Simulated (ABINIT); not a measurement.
## SiO2: rpa calculation (part 1 of 3)

- system: SiO2 (P4₂/mnm, 6 atoms in the cell)
- method: Kohn-Sham DFT of a periodic cell, LDA, PseudoDojo NC SR LDA v0.4.1 standard, RPA, no spin polarisation (ABINIT 10.8.3)

The structure derives from a Materials Project entry.

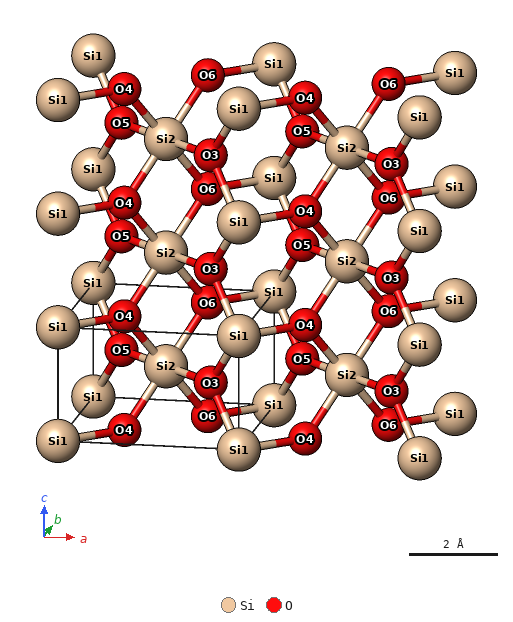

**Figure 1.** The structure (ball-and-stick view of the cell of the calculation, repeated 2 × 1 × 3, seen slightly off an axis; atoms are numbered from 1 in the order of the input). An atom can appear more than once, as a periodic image. Near neighbours in the periodic cell (some may lie outside the picture): Si has 6 O at 1.78 to 1.84 Å; O has 3 Si at 1.78 to 1.84 Å.

Input file
```
ndtset 3

pp_dirpath "./"
pseudos "Si.upf, O.upf"

acell 4.233169 4.233169 2.693495 Angstrom
rprim
     1.0000000000     0.0000000000     0.0000000000
     0.0000000000     1.0000000000     0.0000000000
     0.0000000000     0.0000000000     1.0000000000
ntypat 2
znucl 14 8
natom 6
typat 1 1 2 2 2 2
xred
            0.0            0.0            0.0
            1/2            1/2            1/2
   0.8068390000   0.1931610000            1/2
   0.3068390000   0.3068390000            0.0
   0.1931610000   0.8068390000            1/2
   0.6931610000   0.6931610000            0.0

ecut 35.0

kptopt 1
ngkpt 2 2 4
nshiftk 1
shiftk 0.0 0.0 0.0
istwfk *1

ixc 7

occopt 1

nstep 80
diemac 6.0

iomode 3
prteig 0
prtebands 0

nband1 16
tolvrs1 1.0e-12
prtden1 1
prtwf1 0

iscf2 -2
getden2 1
nband2 176
nbdbuf2 16
tolwfr2 1.0e-12
nstep2 120
prtden2 0

optdriver3 3
getwfk3 2
nband3 160
ecuteps3 8.5
ecutwfn3 21.0
inclvkb3 2
gwcalctyp3 1
gwrpacorr3 1
nfreqim3 12
```

Run on 1 thread of Arm Neoverse V2, 24 GiB of memory available, shared host.

Launch command:
```bash
abinit run.abi > log 2>&1
```

Output
```
.Version 10.8.3 of ABINIT
 DATASET    1 : space group P4_2/m n m (#136); Bravais tP (primitive tetrag.)
================================================================================
 Values of the parameters that define the memory need for DATASET  1.
     intxc =       0    ionmov =       0      iscf =       7    lmnmax =       6
     lnmax =       6     mgfft =      45  mpssoang =       3    mqgrid =    3001
     natom =       6  nloc_mem =       1    nspden =       1   nspinor =       1
    nsppol =       1      nsym =      16    n1xccc =    2501    ntypat =       2
    occopt =       1   xclevel =       1
       mpw =        3240          nfft =       60750          nkpt =           9
================================================================================
================================================================================

 DATASET    2 : space group P4_2/m n m (#136); Bravais tP (primitive tetrag.)
================================================================================
 Values of the parameters that define the memory need for DATASET  2.
     intxc =       0    ionmov =       0      iscf =      -2    lmnmax =       6
     lnmax =       6     mgfft =      45  mpssoang =       3    mqgrid =    3001
     natom =       6  nloc_mem =       1    nspden =       1   nspinor =       1
    nsppol =       1      nsym =      16    n1xccc =    2501    ntypat =       2
    occopt =       1   xclevel =       1
       mpw =        3240          nfft =       60750          nkpt =           9
================================================================================
================================================================================

 DATASET    3 : space group P4_2/m n m (#136); Bravais tP (primitive tetrag.)
================================================================================
 Values of the parameters that define the memory need for DATASET  3.
     intxc =       0    ionmov =       0      iscf =       7    lmnmax =       6
     lnmax =       6     mgfft =      36  mpssoang =       3    mqgrid =    3001
     natom =       6  nloc_mem =       1    nspden =       1   nspinor =       1
    nsppol =       1      nsym =      16    n1xccc =    2501    ntypat =       2
    occopt =       1   xclevel =       1
       mpw =        1527          nfft =       31104          nkpt =           9
================================================================================
================================================================================

--------------------------------------------------------------------------------
------------- Echo of variables that govern the present computation ------------
--------------------------------------------------------------------------------
 -outvars: echo values of preprocessed input variables --------
            acell      7.9995300547E+00  7.9995300547E+00  5.0899678715E+00 Bohr
              amu      2.80855000E+01  1.59994000E+01
           diemac      6.00000000E+00
             ecut1     3.50000000E+01 Hartree
             ecut2     3.50000000E+01 Hartree
             ecut3     2.10000000E+01 Hartree
          ecuteps1     0.00000000E+00 Hartree
          ecuteps2     0.00000000E+00 Hartree
          ecuteps3     8.50000000E+00 Hartree
          ecutwfn1     0.00000000E+00 Hartree
          ecutwfn2     0.00000000E+00 Hartree
          ecutwfn3     2.10000000E+01 Hartree
           getden1          0
           getden2          1
           getden3          0
           getwfk1          0
           getwfk2          0
           getwfk3          2
        gwcalctyp1          0
        gwcalctyp2          0
        gwcalctyp3          1
        gwrpacorr1          0
        gwrpacorr2          0
        gwrpacorr3          1
             iscf1          7
             iscf2         -2
             iscf3          7
              ixc           7
           jdtset        1    2    3
         kptrlatt        2    0    0      0    2    0      0    0    4
          kptrlen      1.59990601E+01
            natom           6
            nband1         16
            nband2        176
            nband3        160
           nbdbuf1          0
           nbdbuf2         16
           nbdbuf3          0
           ndtset           3
          nfreqim1         -1
          nfreqim2         -1
          nfreqim3         12
            ngfft1         45      45      30
            ngfft2         45      45      30
            ngfft3         36      36      24
             nkpt           9
           npweps1          0
           npweps2          0
           npweps3        407
            nstep1         80
            nstep2        120
            nstep3         80
             nsym          16
           ntypat           2
        optdriver1          0
        optdriver2          0
        optdriver3          3
           prtden1          1
           prtden2          0
           prtden3          1
        prtebands           0
           prteig           0
            prtwf1          0
            prtwf2          1
            prtwf3          1
          spgroup         136
           tolvrs1     1.00000000E-12
           tolvrs2     0.00000000E+00
           tolvrs3     0.00000000E+00
           tolwfr1     0.00000000E+00
           tolwfr2     1.00000000E-12
           tolwfr3     0.00000000E+00
            typat      1  1  2  2  2  2
           xangst      0.0000000000E+00  0.0000000000E+00  0.0000000000E+00
                       2.1165845000E+00  2.1165845000E+00  1.3467475000E+00
                       3.4154858428E+00  8.1768315721E-01  1.3467475000E+00
                       1.2989013428E+00  1.2989013428E+00  0.0000000000E+00
                       8.1768315721E-01  3.4154858428E+00  1.3467475000E+00
                       2.9342676572E+00  2.9342676572E+00  0.0000000000E+00
            xcart      0.0000000000E+00  0.0000000000E+00  0.0000000000E+00
                       3.9997650273E+00  3.9997650273E+00  2.5449839358E+00
                       6.4543328298E+00  1.5451972249E+00  2.5449839358E+00
                       2.4545678024E+00  2.4545678024E+00  0.0000000000E+00
                       1.5451972249E+00  6.4543328298E+00  2.5449839358E+00
                       5.5449622522E+00  5.5449622522E+00  0.0000000000E+00
             xred      0.0000000000E+00  0.0000000000E+00  0.0000000000E+00
                       5.0000000000E-01  5.0000000000E-01  5.0000000000E-01
                       8.0683900000E-01  1.9316100000E-01  5.0000000000E-01
                       3.0683900000E-01  3.0683900000E-01  0.0000000000E+00
                       1.9316100000E-01  8.0683900000E-01  5.0000000000E-01
                       6.9316100000E-01  6.9316100000E-01  0.0000000000E+00
            znucl       14.00000    8.00000

================================================================================

 chkinp: Checking input parameters for consistency, jdtset=   1.

 chkinp: Checking input parameters for consistency, jdtset=   2.

 chkinp: Checking input parameters for consistency, jdtset=   3.

================================================================================
== DATASET  1 ==================================================================

--- !DatasetInfo
iteration_state: {dtset: 1, }
dimensions: {natom: 6, nkpt: 9, mband: 16, nsppol: 1, nspinor: 1, nspden: 1, mpw: 3240, }
cutoff_energies: {ecut:  35.0, pawecutdg:  -1.0, }
electrons: {nelect:   3.20000000E+01, charge:   0.00000000E+00, occopt:   1.00000000E+00, tsmear:   1.00000000E-02, }
meta: {optdriver: 0, ionmov: 0, optcell: 0, iscf: 7, paral_kgb: 0, }
...

 Exchange-correlation functional for the present dataset will be:
  LDA: Perdew-Wang 92 LSD fit to Ceperley-Alder data - ixc=7
  J.P.Perdew and Y.Wang, PRB 45, 13244 (1992)

 Real(R)+Recip(G) space primitive vectors, cartesian coordinates (Bohr,Bohr^-1):
 R(1)=  7.9995301  0.0000000  0.0000000  G(1)=  0.1250073  0.0000000  0.0000000
 R(2)=  0.0000000  7.9995301  0.0000000  G(2)=  0.0000000  0.1250073  0.0000000
 R(3)=  0.0000000  0.0000000  5.0899679  G(3)=  0.0000000  0.0000000  0.1964649
 Unit cell volume ucvol=  3.2571967E+02 bohr^3
 Angles (23,13,12)=  9.00000000E+01  9.00000000E+01  9.00000000E+01 degrees

 getcut: wavevector=  0.0000  0.0000  0.0000  ngfft=  45  45  30
         ecut(hartree)=     35.000   => boxcut(ratio)=   2.06533

--- Pseudopotential description ------------------------------------------------
- pspini: atom type   1  psp file is ./Si.upf
  14.00000   4.00000  180309                  znucl, zion, pspdat
12 -1012 2 -1 1510                            pspcod,pspxc,lmax,lloc,mmax
     nproj     2     2     2

- pspini: atom type   2  psp file is ./O.upf
   8.00000   6.00000  201201                  znucl, zion, pspdat
12 -1012 2 -1 926                             pspcod,pspxc,lmax,lloc,mmax
     nproj     2     2     1

   1.23015752E+03                                ecore*ucvol(ha*bohr**3)
--------------------------------------------------------------------------------

================================================================================

--- !BeginCycle
iteration_state: {dtset: 1, }
solver: {iscf: 7, nstep: 80, nline: 4, wfoptalg: 0, }
tolerances: {tolvrs: 1.00E-12, }
...

     iter   Etot(hartree)      deltaE(h)  residm     vres2
 ETOT  1  -74.455939477500    -7.446E+01 3.834E-01 3.865E+02
 ETOT  2  -74.732355764984    -2.764E-01 2.385E-01 2.495E+02
 ETOT  3  -74.862224849551    -1.299E-01 1.980E-02 7.709E+00
 ETOT  4  -74.865655429849    -3.431E-03 6.009E-04 3.562E-02
 ETOT  5  -74.865684299681    -2.887E-05 1.860E-05 1.497E-04
 ETOT  6  -74.865685019097    -7.194E-07 9.338E-07 5.014E-05
 ETOT  7  -74.865685074598    -5.550E-08 4.933E-08 2.115E-07
 ETOT  8  -74.865685076840    -2.242E-09 2.758E-09 2.158E-09
 ETOT  9  -74.865685076971    -1.309E-10 1.721E-10 5.101E-12
 ETOT 10  -74.865685076978    -7.432E-12 9.949E-12 1.689E-12
 ETOT 11  -74.865685076980    -2.075E-12 6.469E-13 1.712E-14

 At SCF step   11       vres2   =  1.71E-14 < tolvrs=  1.00E-12 =>converged.

 Cartesian components of stress tensor (hartree/bohr^3)
  sigma(1 1)=  6.04057908E-04  sigma(3 2)=  0.00000000E+00
  sigma(2 2)=  6.04057908E-04  sigma(3 1)=  0.00000000E+00
  sigma(3 3)=  6.48880925E-04  sigma(2 1)=  0.00000000E+00

--- !ResultsGS
iteration_state: {dtset: 1, }
comment   : Summary of ground state results
lattice_vectors:
- [  7.9995301,   0.0000000,   0.0000000, ]
- [  0.0000000,   7.9995301,   0.0000000, ]
- [  0.0000000,   0.0000000,   5.0899679, ]
lattice_lengths: [   7.99953,    7.99953,    5.08997, ]
lattice_angles: [ 90.000,  90.000,  90.000, ] # degrees, (23, 13, 12)
lattice_volume:   3.2571967E+02
convergence: {deltae: -2.075E-12, res2:  1.712E-14, residm:  6.469E-13, diffor: null, }
etotal    :  -7.48656851E+01
entropy   :   0.00000000E+00
fermie    :   2.38361307E-01
cartesian_stress_tensor: # hartree/bohr^3
- [  6.04057908E-04,   0.00000000E+00,   0.00000000E+00, ]
- [  0.00000000E+00,   6.04057908E-04,   0.00000000E+00, ]
- [  0.00000000E+00,   0.00000000E+00,   6.48880925E-04, ]
pressure_GPa:  -1.8212E+01
xred      :
- [  0.0000E+00,   0.0000E+00,   0.0000E+00, Si]
- [  5.0000E-01,   5.0000E-01,   5.0000E-01, Si]
- [  8.0684E-01,   1.9316E-01,   5.0000E-01,  O]
- [  3.0684E-01,   3.0684E-01,   0.0000E+00,  O]
- [  1.9316E-01,   8.0684E-01,   5.0000E-01,  O]
- [  6.9316E-01,   6.9316E-01,   0.0000E+00,  O]
cartesian_forces: # hartree/bohr
- [ -7.22801448E-20,  -7.22801448E-20,  -0.00000000E+00, ]
- [ -7.22801448E-20,  -7.22801448E-20,  -0.00000000E+00, ]
- [  2.85321823E-03,  -2.85321823E-03,  -0.00000000E+00, ]
- [  2.85321823E-03,   2.85321823E-03,  -0.00000000E+00, ]
- [ -2.85321823E-03,   2.85321823E-03,  -0.00000000E+00, ]
- [ -2.85321823E-03,  -2.85321823E-03,  -0.00000000E+00, ]
force_length_stats: {min:   1.02219561E-19, max:   4.03505992E-03, mean:   2.69003995E-03, }
...

 Integrated electronic density in atomic spheres:
 ------------------------------------------------
 Atom  Sphere_radius  Integrated_density
    1        2.00000          1.99876206
    2        2.00000          1.99589768
    3        2.00000          6.50980666
    4        2.00000          6.50563700
    5        2.00000          6.50980666
    6        2.00000          6.50563700
================================================================================

 ----iterations are completed or convergence reached----

 Mean square residual over all n,k,spin=   45.736E-16; max=  64.686E-14
 reduced coordinates (array xred) for    6 atoms
       0.000000000000      0.000000000000      0.000000000000
       0.500000000000      0.500000000000      0.500000000000
       0.806839000000      0.193161000000      0.500000000000
       0.306839000000      0.306839000000      0.000000000000
       0.193161000000      0.806839000000      0.500000000000
       0.693161000000      0.693161000000      0.000000000000
 rms dE/dt=  1.5216E-02; max dE/dt=  2.2824E-02; dE/dt below (all hartree)
    1       0.000000000000      0.000000000000      0.000000000000
    2       0.000000000000      0.000000000000      0.000000000000
    3      -0.022824404998      0.022824404998      0.000000000000
    4      -0.022824404998     -0.022824404998      0.000000000000
    5       0.022824404998     -0.022824404998      0.000000000000
    6       0.022824404998      0.022824404998      0.000000000000

 cartesian coordinates (angstrom) at end:
    1      0.00000000000000     0.00000000000000     0.00000000000000
    2      2.11658450000000     2.11658450000000     1.34674750000000
    3      3.41548584279100     0.81768315720900     1.34674750000000
    4      1.29890134279100     1.29890134279100     0.00000000000000
    5      0.81768315720900     3.41548584279100     1.34674750000000
    6      2.93426765720900     2.93426765720900     0.00000000000000

 cartesian forces (hartree/bohr) at end:
    1     -0.00000000000000    -0.00000000000000    -0.00000000000000
    2     -0.00000000000000    -0.00000000000000    -0.00000000000000
    3      0.00285321823176    -0.00285321823176    -0.00000000000000
    4      0.00285321823176     0.00285321823176    -0.00000000000000
    5     -0.00285321823176     0.00285321823176    -0.00000000000000
    6     -0.00285321823176    -0.00285321823176    -0.00000000000000
 frms,max,avg= 1.9021455E-03 2.8532182E-03   0.000E+00  0.000E+00  0.000E+00 h/b

 cartesian forces (eV/Angstrom) at end:
    1     -0.00000000000000    -0.00000000000000    -0.00000000000000
    2     -0.00000000000000    -0.00000000000000    -0.00000000000000
    3      0.14671838053776    -0.14671838053776    -0.00000000000000
    4      0.14671838053776     0.14671838053776    -0.00000000000000
    5     -0.14671838053776     0.14671838053776    -0.00000000000000
    6     -0.14671838053776    -0.14671838053776    -0.00000000000000
 frms,max,avg= 9.7812254E-02 1.4671838E-01   0.000E+00  0.000E+00  0.000E+00 e/A
 length scales=  7.999530054683  7.999530054683  5.089967871502 bohr
              =  4.233169000000  4.233169000000  2.693495000000 angstroms
 Fermi (or HOMO) energy (hartree) =   0.23836   Average Vxc (hartree)=  -0.45826
 Eigenvalues (hartree) for nkpt=   9  k points:
 kpt#   1, nband= 16, wtk=  0.06250, kpt=  0.0000  0.0000  0.0000 (reduced coord)
  -0.56925   -0.43780   -0.43780   -0.43183   -0.15220    0.00716    0.00716    0.01627
   0.04428    0.05368    0.12513    0.12513    0.14473    0.20627    0.20627    0.23836
 prteigrs : prtvol=0 or 1, do not print more k-points.

--- !EnergyTerms
iteration_state     : {dtset: 1, }
comment             : Components of total free energy in Hartree
kinetic             :  4.89204516599022E+01
hartree             :  1.57956211184376E+01
xc                  : -2.00593739171500E+01
Ewald energy        : -6.31235862076960E+01
psp_core            :  3.77673695228907E+00
local_psp           : -4.99877830451518E+01
non_local_psp       : -1.01877516376114E+01
total_energy        : -7.48656850769802E+01
total_energy_eV     : -2.03719907319968E+03
band_energy         : -2.14006563582351E+00
...

 Cartesian components of stress tensor (hartree/bohr^3)
  sigma(1 1)=  6.04057908E-04  sigma(3 2)=  0.00000000E+00
  sigma(2 2)=  6.04057908E-04  sigma(3 1)=  0.00000000E+00
  sigma(3 3)=  6.48880925E-04  sigma(2 1)=  0.00000000E+00

-Cartesian components of stress tensor (GPa)         [Pressure= -1.8212E+01 GPa]
- sigma(1 1)=  1.77719972E+01  sigma(3 2)=  0.00000000E+00
- sigma(2 2)=  1.77719972E+01  sigma(3 1)=  0.00000000E+00
- sigma(3 3)=  1.90907359E+01  sigma(2 1)=  0.00000000E+00
```

Timing: the ABINIT run behind this (6 atoms in its input) took 12 min (wall time) on one thread of Arm Neoverse V2. The machine was shared with other jobs.
